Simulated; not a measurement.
**SiN2 (triplet): wB97M-V, B2PLYP, RPA-PBE over vertical spin and charge gaps and displaced geometries, cc-pVDZ**

How well do these functionals follow the top wave-function level for SiN2 (triplet) over vertical spin and charge gaps and displaced geometries?

The runs use an electronic-structure code, Gaussian basis; cc-pVDZ, all electrons in the functionals, frozen cores in the correlation of double hybrids and RPA.

The runs, in order: wB97M-V, B2PLYP, RPA-PBE, at charge 0, triplet; charge 0, singlet; charge 0, quintet; charge 1, doublet; charge 1, quartet; displaced geometry v1; displaced geometry v2.

28 further runs of the same task are left out: 9 for a known fault of the program, 6 that didn't finish, 13 set aside as unsound or not needed.

## Step 1: The system

The geometry is a PBE0/def2-TZVP stationary point (not a proven minimum).

3 atoms, charge 0, spin multiplicity 3.

Atoms are counted from 1 here; the program's logs count them from 0.

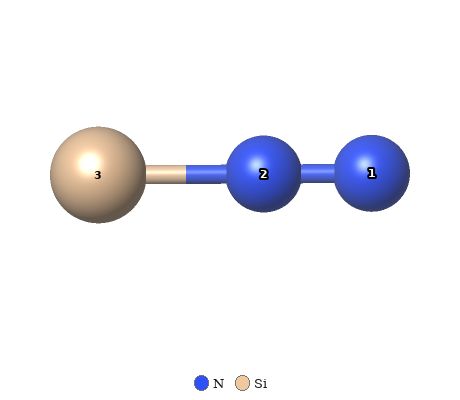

The geometry (nitrogen blue, silicon light orange); atoms are numbered from 1 in the order of the file.

No dispersion term is added; wB97M-V holds VV10 nonlocal correlation.

The geometry shown and the zero of energy belong to the point charge 0, triplet. The yardstick, UCCSD(T), and other wave-function levels (R restricted, U unrestricted, valence and pair active spaces) come from earlier runs.

## Step 2: wB97M-V, charge 0, triplet

in.yaml reads:

```yaml
crystal:
  periodic: [false, false, false]
  atoms:
    - {symbol: N, position_ang: [0.000000, 0.000000, -1.338000]}
    - {symbol: N, position_ang: [0.000000, 0.000000, -0.201300]}
    - {symbol: Si, position_ang: [0.000000, 0.000000, 1.539300]}
basis:
  gaussian: {orbitals: cc-pVDZ}
magnetization: {spin_polarized: true, initial_magnetization: 2}
hamiltonian: {xc: {name: wB97M-V}}
output: {orbitals: {seedname: orbitals}}
```

Launch:

```sh
> dft run in.yaml --threads 1 --pin off --events-out ev --progress --plain --max-ram 2393MiB
```

What it wrote, cut to the lines that bear on the results:

```text
Functional definition: wB97M-V
  name "wB97M-V"
  cite "Mardirossian & Head-Gordon, J. Chem. Phys. 144, 214110 (2016) doi:10.1063/1.4952647"
  cite "Becke, J. Chem. Phys. 107, 8554 (1997) doi:10.1063/1.475007"
  cite "Vydrov & Van Voorhis, J. Chem. Phys. 133, 244103 (2010) doi:10.1063/1.3521275"
  # Of w^i u^j: cxij and so on, Table III.
[...]
  gx(w, u) = 1 - cx + cx01*u + cx10*w
  gss(w, u) = css00 + css04*u^4 + css10*w + css20*w^2 + css43*w^4*u^3
  gos(w, u) = cos00 + cos10*w + (cos20 + cos21*u)*w^2 + (cos60 + cos61*u)*w^6
[...]
      + integral(e_c_pw_mod_opposite_spin*gos(b97_w_opposite, b97_u_opposite)) + vv10(b, c)
461 factors; integrals over basis functions are off by at most 5.8e-4 eV
123 factors; integrals over basis functions are off by at most 1.6e-5 eV
[...]
mean field -10854.18847358 eV, -398.8840691708 hartree, gradient 6.4e-5 eV, S^2 2.025051; 0 other end points of the search recorded, 0 dependent functions left out
reference -10854.18849878 eV, -398.8840700968 hartree; 15, 13 occupied and 31, 33 virtual orbitals, 461 factors
Total energy: -10854.18849878 eV, -398.8840700968 hartree
```

It took 2.3 s on 1 thread of Intel Xeon 6975P-C, shared host.

From the report: ⟨S²⟩ of the determinant 2.025 (pure triplet: 2.00).

## Step 3: wB97M-V, charge 0, singlet

Edit in.yaml of step 2 so:

```diff
@@ -8,4 +8,4 @@
   gaussian: {orbitals: cc-pVDZ}
-magnetization: {spin_polarized: true, initial_magnetization: 2}
+magnetization: {spin_polarized: true, initial_magnetization: 0}
 hamiltonian: {xc: {name: wB97M-V}}
-output: {orbitals: {seedname: orbitals}}
+output: {forces: true, orbitals: {seedname: orbitals}}
```

Same command.

What it wrote, cut to the lines that bear on the results:

```text
Functional definition: wB97M-V
  name "wB97M-V"
  cite "Mardirossian & Head-Gordon, J. Chem. Phys. 144, 214110 (2016) doi:10.1063/1.4952647"
  cite "Becke, J. Chem. Phys. 107, 8554 (1997) doi:10.1063/1.475007"
  cite "Vydrov & Van Voorhis, J. Chem. Phys. 133, 244103 (2010) doi:10.1063/1.3521275"
  # Of w^i u^j: cxij and so on, Table III.
[...]
  gx(w, u) = 1 - cx + cx01*u + cx10*w
  gss(w, u) = css00 + css04*u^4 + css10*w + css20*w^2 + css43*w^4*u^3
  gos(w, u) = cos00 + cos10*w + (cos20 + cos21*u)*w^2 + (cos60 + cos61*u)*w^6
[...]
      + integral(e_c_pw_mod_opposite_spin*gos(b97_w_opposite, b97_u_opposite)) + vv10(b, c)
461 factors; integrals over basis functions are off by at most 5.8e-4 eV
123 factors; integrals over basis functions are off by at most 1.6e-5 eV
[...]
mean field -10853.87164133 eV, -398.8724258006 hartree, gradient 1.3e-5 eV, S^2 1.010774; 6 other end points of the search recorded, 0 dependent functions left out
[...]
reference -10853.87166691 eV, -398.8724267404 hartree; 14, 14 occupied and 32, 32 virtual orbitals, 461 factors
Total energy: -10853.87166691 eV, -398.8724267404 hartree
Atom 0 at     0.000000     0.000000    -1.338000 Å, force    -0.000000     0.000000    -0.829283 eV/Å
Atom 1 at     0.000000     0.000000    -0.201300 Å, force    -0.000000     0.000000    -0.015936 eV/Å
Atom 2 at     0.000000     0.000000     1.539300 Å, force    -0.000000     0.000000     0.845219 eV/Å
Dipole moment:    -0.000000    -0.000000     0.102264 e Å
```

It took 7 s on 1 thread of Intel Xeon 6975P-C, shared host.

From the report: ⟨S²⟩ of the determinant 1.011 (pure singlet: 0.00). The determinant is far from a pure spin state, so its energy mixes those of several spin states (harmless only where they are near-degenerate, as at dissociation).

From charge 0, triplet: +7.3 kcal/mol.

## Step 4: wB97M-V, charge 0, quintet

Edit in.yaml of step 3 so:

```diff
@@ -8,3 +8,3 @@
   gaussian: {orbitals: cc-pVDZ}
-magnetization: {spin_polarized: true, initial_magnetization: 0}
+magnetization: {spin_polarized: true, initial_magnetization: 4}
 hamiltonian: {xc: {name: wB97M-V}}
```

The command is unchanged.

What it wrote, cut to the lines that bear on the results:

```text
Functional definition: wB97M-V
  name "wB97M-V"
  cite "Mardirossian & Head-Gordon, J. Chem. Phys. 144, 214110 (2016) doi:10.1063/1.4952647"
  cite "Becke, J. Chem. Phys. 107, 8554 (1997) doi:10.1063/1.475007"
  cite "Vydrov & Van Voorhis, J. Chem. Phys. 133, 244103 (2010) doi:10.1063/1.3521275"
  # Of w^i u^j: cxij and so on, Table III.
[...]
  gx(w, u) = 1 - cx + cx01*u + cx10*w
  gss(w, u) = css00 + css04*u^4 + css10*w + css20*w^2 + css43*w^4*u^3
  gos(w, u) = cos00 + cos10*w + (cos20 + cos21*u)*w^2 + (cos60 + cos61*u)*w^6
[...]
      + integral(e_c_pw_mod_opposite_spin*gos(b97_w_opposite, b97_u_opposite)) + vv10(b, c)
461 factors; integrals over basis functions are off by at most 5.8e-4 eV
123 factors; integrals over basis functions are off by at most 1.6e-5 eV
[...]
mean field -10848.34166730 eV, -398.6692030034 hartree, gradient 3.7e-5 eV, S^2 6.007288; 0 other end points of the search recorded, 0 dependent functions left out
[...]
reference -10848.34169166 eV, -398.6692038985 hartree; 16, 12 occupied and 30, 34 virtual orbitals, 461 factors
Total energy: -10848.34169166 eV, -398.6692038985 hartree
Atom 0 at     0.000000     0.000000    -1.338000 Å, force    -0.000000     0.000000    -6.761047 eV/Å
Atom 1 at     0.000000     0.000000    -0.201300 Å, force     0.000000     0.000000     7.068331 eV/Å
Atom 2 at     0.000000     0.000000     1.539300 Å, force    -0.000000     0.000000    -0.307284 eV/Å
Dipole moment:    -0.000000    -0.000000     0.679147 e Å
```

Wall time 3 s (1 thread of Intel Xeon 6975P-C, shared host).

From the report: ⟨S²⟩ of the determinant 6.007 (pure quintet: 6.00).

From charge 0, triplet: +134.8 kcal/mol.

## Step 5: wB97M-V, charge 1, doublet

Edit in.yaml of step 4 so:

```diff
@@ -8,3 +8,4 @@
   gaussian: {orbitals: cc-pVDZ}
-magnetization: {spin_polarized: true, initial_magnetization: 4}
+total_charge: 1
+magnetization: {spin_polarized: true, initial_magnetization: 1}
 hamiltonian: {xc: {name: wB97M-V}}
```

Launched as before.

What it wrote, cut to the lines that bear on the results:

```text
Functional definition: wB97M-V
  name "wB97M-V"
  cite "Mardirossian & Head-Gordon, J. Chem. Phys. 144, 214110 (2016) doi:10.1063/1.4952647"
  cite "Becke, J. Chem. Phys. 107, 8554 (1997) doi:10.1063/1.475007"
  cite "Vydrov & Van Voorhis, J. Chem. Phys. 133, 244103 (2010) doi:10.1063/1.3521275"
  # Of w^i u^j: cxij and so on, Table III.
[...]
  gx(w, u) = 1 - cx + cx01*u + cx10*w
  gss(w, u) = css00 + css04*u^4 + css10*w + css20*w^2 + css43*w^4*u^3
  gos(w, u) = cos00 + cos10*w + (cos20 + cos21*u)*w^2 + (cos60 + cos61*u)*w^6
[...]
      + integral(e_c_pw_mod_opposite_spin*gos(b97_w_opposite, b97_u_opposite)) + vv10(b, c)
461 factors; integrals over basis functions are off by at most 5.8e-4 eV
123 factors; integrals over basis functions are off by at most 1.6e-5 eV
[...]
mean field -10846.15679224 eV, -398.5889103256 hartree, gradient 8.0e-5 eV, S^2 0.760863; 0 other end points of the search recorded, 0 dependent functions left out
[...]
reference -10846.15681918 eV, -398.5889113157 hartree; 14, 13 occupied and 32, 33 virtual orbitals, 461 factors
Total energy: -10846.15681918 eV, -398.5889113157 hartree
Atom 0 at     0.000000     0.000000    -1.338000 Å, force    -0.000000     0.000000     0.912253 eV/Å
Atom 1 at     0.000000     0.000000    -0.201300 Å, force     0.000000     0.000000    -3.144658 eV/Å
Atom 2 at     0.000000     0.000000     1.539300 Å, force    -0.000000     0.000000     2.232406 eV/Å
Dipole moment:    -0.000000    -0.000000     0.485888 e Å
```

It took 3 s on 1 thread of Intel Xeon 6975P-C, shared host.

From the report: ⟨S²⟩ of the determinant 0.761 (pure doublet: 0.75).

From charge 0, triplet: +185.2 kcal/mol.

## Step 6: wB97M-V, charge 1, quartet

Edit in.yaml of step 5 so:

```diff
@@ -9,4 +9,4 @@
 total_charge: 1
-magnetization: {spin_polarized: true, initial_magnetization: 1}
+magnetization: {spin_polarized: true, initial_magnetization: 3}
 hamiltonian: {xc: {name: wB97M-V}}
-output: {forces: true, orbitals: {seedname: orbitals}}
+output: {orbitals: {seedname: orbitals}}
```

Same command.

What it wrote, cut to the lines that bear on the results:

```text
Functional definition: wB97M-V
  name "wB97M-V"
  cite "Mardirossian & Head-Gordon, J. Chem. Phys. 144, 214110 (2016) doi:10.1063/1.4952647"
  cite "Becke, J. Chem. Phys. 107, 8554 (1997) doi:10.1063/1.475007"
  cite "Vydrov & Van Voorhis, J. Chem. Phys. 133, 244103 (2010) doi:10.1063/1.3521275"
  # Of w^i u^j: cxij and so on, Table III.
[...]
  gx(w, u) = 1 - cx + cx01*u + cx10*w
  gss(w, u) = css00 + css04*u^4 + css10*w + css20*w^2 + css43*w^4*u^3
  gos(w, u) = cos00 + cos10*w + (cos20 + cos21*u)*w^2 + (cos60 + cos61*u)*w^6
[...]
      + integral(e_c_pw_mod_opposite_spin*gos(b97_w_opposite, b97_u_opposite)) + vv10(b, c)
461 factors; integrals over basis functions are off by at most 5.8e-4 eV
123 factors; integrals over basis functions are off by at most 1.6e-5 eV
[...]
mean field -10842.84926491 eV, -398.4673609383 hartree, gradient 2.1e-5 eV, S^2 3.769919; 0 other end points of the search recorded, 0 dependent functions left out
reference -10842.84929098 eV, -398.4673618963 hartree; 15, 12 occupied and 31, 34 virtual orbitals, 461 factors
Total energy: -10842.84929098 eV, -398.4673618963 hartree
```

Wall time 2.3 s (1 thread of Intel Xeon 6975P-C, shared host).

From the report: ⟨S²⟩ of the determinant 3.770 (pure quartet: 3.75).

From charge 0, triplet: +261.5 kcal/mol.

## Step 7: wB97M-V, displaced geometry v1

in.yaml reads:

```yaml
crystal:
  periodic: [false, false, false]
  atoms:
    - {symbol: N, position_ang: [-0.015433, -0.009008, -1.316360]}
    - {symbol: N, position_ang: [-0.016266, -0.025151, -0.190813]}
    - {symbol: Si, position_ang: [0.031698, 0.034159, 1.507173]}
basis:
  gaussian: {orbitals: cc-pVDZ}
magnetization: {spin_polarized: true, initial_magnetization: 2}
hamiltonian: {xc: {name: wB97M-V}}
output: {forces: true, orbitals: {seedname: orbitals}}
```

Launched as before.

What it wrote, cut to the lines that bear on the results:

```text
Functional definition: wB97M-V
  name "wB97M-V"
  cite "Mardirossian & Head-Gordon, J. Chem. Phys. 144, 214110 (2016) doi:10.1063/1.4952647"
  cite "Becke, J. Chem. Phys. 107, 8554 (1997) doi:10.1063/1.475007"
  cite "Vydrov & Van Voorhis, J. Chem. Phys. 133, 244103 (2010) doi:10.1063/1.3521275"
  # Of w^i u^j: cxij and so on, Table III.
[...]
  gx(w, u) = 1 - cx + cx01*u + cx10*w
  gss(w, u) = css00 + css04*u^4 + css10*w + css20*w^2 + css43*w^4*u^3
  gos(w, u) = cos00 + cos10*w + (cos20 + cos21*u)*w^2 + (cos60 + cos61*u)*w^6
[...]
      + integral(e_c_pw_mod_opposite_spin*gos(b97_w_opposite, b97_u_opposite)) + vv10(b, c)
461 factors; integrals over basis functions are off by at most 5.2e-4 eV
123 factors; integrals over basis functions are off by at most 1.5e-5 eV
[...]
mean field -10854.11371246 eV, -398.8813217505 hartree, gradient 5.1e-5 eV, S^2 2.024222; 0 other end points of the search recorded, 0 dependent functions left out
[...]
reference -10854.11373756 eV, -398.8813226726 hartree; 15, 13 occupied and 31, 33 virtual orbitals, 461 factors
Total energy: -10854.11373756 eV, -398.8813226726 hartree
Atom 0 at    -0.015433    -0.009008    -1.316360 Å, force    -0.058327    -0.060043    -2.988235 eV/Å
Atom 1 at    -0.016266    -0.025151    -0.190813 Å, force     0.050746     0.069257     1.299173 eV/Å
Atom 2 at     0.031698     0.034159     1.507173 Å, force     0.007581    -0.009214     1.689062 eV/Å
Dipole moment:     0.001500     0.001321     0.093888 e Å
```

Run time: 2.6 s. Hardware: 1 thread of Intel Xeon 6975P-C, shared host.

From the report: ⟨S²⟩ of the determinant 2.024 (pure triplet: 2.00).

From charge 0, triplet: +1.7 kcal/mol.

## Step 8: wB97M-V, displaced geometry v2

in.yaml reads:

```yaml
crystal:
  periodic: [false, false, false]
  atoms:
    - {symbol: N, position_ang: [0.084376, 0.005225, -1.343002]}
    - {symbol: N, position_ang: [-0.080498, 0.013599, -0.194709]}
    - {symbol: Si, position_ang: [-0.003878, -0.018825, 1.537711]}
basis:
  gaussian: {orbitals: cc-pVDZ}
magnetization: {spin_polarized: true, initial_magnetization: 2}
hamiltonian: {xc: {name: wB97M-V}}
output: {forces: true, orbitals: {seedname: orbitals}}
```

The command is unchanged.

What it wrote, cut to the lines that bear on the results:

```text
Functional definition: wB97M-V
  name "wB97M-V"
  cite "Mardirossian & Head-Gordon, J. Chem. Phys. 144, 214110 (2016) doi:10.1063/1.4952647"
  cite "Becke, J. Chem. Phys. 107, 8554 (1997) doi:10.1063/1.475007"
  cite "Vydrov & Van Voorhis, J. Chem. Phys. 133, 244103 (2010) doi:10.1063/1.3521275"
  # Of w^i u^j: cxij and so on, Table III.
[...]
  gx(w, u) = 1 - cx + cx01*u + cx10*w
  gss(w, u) = css00 + css04*u^4 + css10*w + css20*w^2 + css43*w^4*u^3
  gos(w, u) = cos00 + cos10*w + (cos20 + cos21*u)*w^2 + (cos60 + cos61*u)*w^6
[...]
      + integral(e_c_pw_mod_opposite_spin*gos(b97_w_opposite, b97_u_opposite)) + vv10(b, c)
461 factors; integrals over basis functions are off by at most 6.6e-4 eV
123 factors; integrals over basis functions are off by at most 1.7e-5 eV
[...]
mean field -10854.14697025 eV, -398.8825439517 hartree, gradient 5.1e-5 eV, S^2 2.030859; 0 other end points of the search recorded, 0 dependent functions left out
[...]
reference -10854.14699571 eV, -398.8825448871 hartree; 15, 13 occupied and 31, 33 virtual orbitals, 461 factors
Total energy: -10854.14699571 eV, -398.8825448871 hartree
Atom 0 at     0.084376     0.005225    -1.343002 Å, force    -0.476228     0.053763     0.967896 eV/Å
Atom 1 at    -0.080498     0.013599    -0.194709 Å, force     0.675443    -0.074427    -1.517843 eV/Å
Atom 2 at    -0.003878    -0.018825     1.537711 Å, force    -0.199215     0.020664     0.549947 eV/Å
Dipole moment:     0.000356    -0.001966     0.152220 e Å
```

Run time: 3 s. Hardware: 1 thread of Intel Xeon 6975P-C, shared host.

From the report: ⟨S²⟩ of the determinant 2.031 (pure triplet: 2.00).

From charge 0, triplet: +1.0 kcal/mol.

## Step 9: B2PLYP, charge 0, triplet

in.yaml reads:

```yaml
crystal:
  periodic: [false, false, false]
  atoms:
    - {symbol: N, position_ang: [0.000000, 0.000000, -1.338000]}
    - {symbol: N, position_ang: [0.000000, 0.000000, -0.201300]}
    - {symbol: Si, position_ang: [0.000000, 0.000000, 1.539300]}
basis:
  gaussian: {orbitals: cc-pVDZ}
magnetization: {spin_polarized: true, initial_magnetization: 2}
hamiltonian: {xc: {name: B2PLYP}}
correlation: {electrons: outside_noble_gas}
```

Launched as before.

What it wrote, cut to the lines that bear on the results:

```text
Functional definition: B2PLYP
  name "B2PLYP"
  cite "Grimme, J. Chem. Phys. 124, 034108 (2006) doi:10.1063/1.2148954"
  cite "Becke, Phys. Rev. A 38, 3098 (1988) doi:10.1103/PhysRevA.38.3098"
  cite "Lee, Yang & Parr, Phys. Rev. B 37, 785 (1988) doi:10.1103/PhysRevB.37.785"
[...]
461 factors; integrals over basis functions are off by at most 5.8e-4 eV
[...]
mean field -10845.98312235 eV, -398.5825280751 hartree, gradient 2.2e-6 eV, S^2 2.072389; 0 other end points of the search recorded, 0 dependent functions left out
7 core orbitals not correlated: weight in the atoms' cores, before any rotation towards them, 1.000 or more for the frozen orbitals, at most 0.000 for the correlated occupied ones
reference -10845.98322275 eV, -398.5825317645 hartree; 8, 6 occupied and 31, 33 virtual orbitals, 461 factors
second order -12.74418396 eV of doubles, -0.00000000 eV of singles
Total energy: -10849.42415242 eV, -398.7089835976 hartree
```

It took 0.9 s on 1 thread of Intel Xeon 6975P-C, shared host.

From the report: ⟨S²⟩ of the determinant 2.072 (pure triplet: 2.00).

## Step 10: B2PLYP, charge 0, singlet

Edit in.yaml of step 9 so:

```diff
@@ -8,3 +8,3 @@
   gaussian: {orbitals: cc-pVDZ}
-magnetization: {spin_polarized: true, initial_magnetization: 2}
+magnetization: {spin_polarized: true, initial_magnetization: 0}
 hamiltonian: {xc: {name: B2PLYP}}
```

Launched as before.

What it wrote, cut to the lines that bear on the results:

```text
Functional definition: B2PLYP
  name "B2PLYP"
  cite "Grimme, J. Chem. Phys. 124, 034108 (2006) doi:10.1063/1.2148954"
  cite "Becke, Phys. Rev. A 38, 3098 (1988) doi:10.1103/PhysRevA.38.3098"
  cite "Lee, Yang & Parr, Phys. Rev. B 37, 785 (1988) doi:10.1103/PhysRevB.37.785"
[...]
461 factors; integrals over basis functions are off by at most 5.8e-4 eV
[...]
mean field -10845.67874590 eV, -398.5713424468 hartree, gradient 2.3e-6 eV, S^2 1.036411; 7 other end points of the search recorded, 0 dependent functions left out
7 core orbitals not correlated: weight in the atoms' cores, before any rotation towards them, 1.000 or more for the frozen orbitals, at most 0.000 for the correlated occupied ones
reference -10845.67884527 eV, -398.5713460986 hartree; 7, 7 occupied and 32, 32 virtual orbitals, 461 factors
second order -13.10867479 eV of doubles, -0.00000000 eV of singles
Total energy: -10849.21818747 eV, -398.7014145252 hartree
```

Wall time 3.1 s (1 thread of Intel Xeon 6975P-C, shared host).

From the report: ⟨S²⟩ of the determinant 1.036 (pure singlet: 0.00). The determinant is far from a pure spin state, so its energy mixes those of several spin states (harmless only where they are near-degenerate, as at dissociation).

From charge 0, triplet: +4.7 kcal/mol.

## Step 11: B2PLYP, charge 0, quintet

Edit in.yaml of step 10 so:

```diff
@@ -8,3 +8,3 @@
   gaussian: {orbitals: cc-pVDZ}
-magnetization: {spin_polarized: true, initial_magnetization: 0}
+magnetization: {spin_polarized: true, initial_magnetization: 4}
 hamiltonian: {xc: {name: B2PLYP}}
```

Same command.

What it wrote, cut to the lines that bear on the results:

```text
Functional definition: B2PLYP
  name "B2PLYP"
  cite "Grimme, J. Chem. Phys. 124, 034108 (2006) doi:10.1063/1.2148954"
  cite "Becke, Phys. Rev. A 38, 3098 (1988) doi:10.1103/PhysRevA.38.3098"
  cite "Lee, Yang & Parr, Phys. Rev. B 37, 785 (1988) doi:10.1103/PhysRevB.37.785"
[...]
461 factors; integrals over basis functions are off by at most 5.8e-4 eV
[...]
mean field -10840.80615237 eV, -398.3922779371 hartree, gradient 1.2e-6 eV, S^2 6.018652; 1 other end points of the search recorded, 0 dependent functions left out
7 core orbitals not correlated: weight in the atoms' cores, before any rotation towards them, 1.000 or more for the frozen orbitals, at most 0.000 for the correlated occupied ones
reference -10840.80625430 eV, -398.3922816832 hartree; 9, 5 occupied and 30, 34 virtual orbitals, 461 factors
second order -10.96286523 eV of doubles, -0.00000000 eV of singles
Total energy: -10843.76622792 eV, -398.5010587072 hartree
```

It took 1.6 s on 1 thread of Intel Xeon 6975P-C, shared host.

From the report: ⟨S²⟩ of the determinant 6.019 (pure quintet: 6.00).

From charge 0, triplet: +130.5 kcal/mol.

## Step 12: B2PLYP, charge 1, doublet

Edit in.yaml of step 11 so:

```diff
@@ -8,3 +8,4 @@
   gaussian: {orbitals: cc-pVDZ}
-magnetization: {spin_polarized: true, initial_magnetization: 4}
+total_charge: 1
+magnetization: {spin_polarized: true, initial_magnetization: 1}
 hamiltonian: {xc: {name: B2PLYP}}
```

The command is unchanged.

What it wrote, cut to the lines that bear on the results:

```text
Functional definition: B2PLYP
  name "B2PLYP"
  cite "Grimme, J. Chem. Phys. 124, 034108 (2006) doi:10.1063/1.2148954"
  cite "Becke, Phys. Rev. A 38, 3098 (1988) doi:10.1103/PhysRevA.38.3098"
  cite "Lee, Yang & Parr, Phys. Rev. B 37, 785 (1988) doi:10.1103/PhysRevB.37.785"
[...]
461 factors; integrals over basis functions are off by at most 5.8e-4 eV
[...]
mean field -10837.96383215 eV, -398.2878245959 hartree, gradient 1.9e-6 eV, S^2 0.784054; 2 other end points of the search recorded, 0 dependent functions left out
7 core orbitals not correlated: weight in the atoms' cores, before any rotation towards them, 1.000 or more for the frozen orbitals, at most 0.000 for the correlated occupied ones
reference -10837.96392736 eV, -398.2878280947 hartree; 7, 6 occupied and 32, 33 virtual orbitals, 461 factors
second order -12.42817701 eV of doubles, -0.00000000 eV of singles
Total energy: -10841.31953515 eV, -398.4111444066 hartree
```

Wall time 1.2 s (1 thread of Intel Xeon 6975P-C, shared host).

From the report: ⟨S²⟩ of the determinant 0.784 (pure doublet: 0.75).

From charge 0, triplet: +186.9 kcal/mol.

(Part 1 of 2 ends here.)
